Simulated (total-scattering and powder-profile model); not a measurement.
# When intensities mislead: texture in LiVO₂

LiVO₂ in the trigonal space group R3̄m; a = 2.837 Å and c = 14.773 Å. The lines were simulated for Co Kα₁ and Kα₂ radiation, once for crystallites that point in all directions alike and once for a sample with a preferred orientation. Lines that stand closer than their width are drawn as one, and each pattern is scaled to its own strongest.

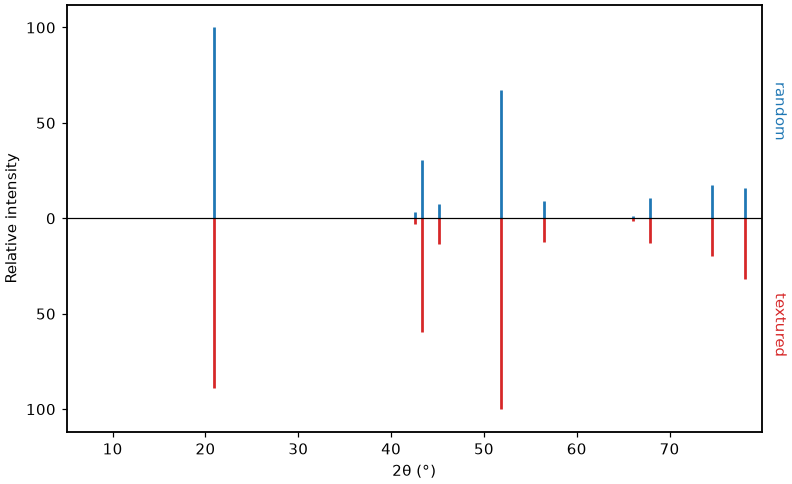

(104) at 51.9° changes most, from 67 % to 100 % of the strongest peak. The texture follows the March–Dollase function with parameter 1.2, over 1: crystallites lie mostly with (001) planes (on hexagonal axes) standing on the sample's surface, as needles do, and reflections of planes near to (001) lose.
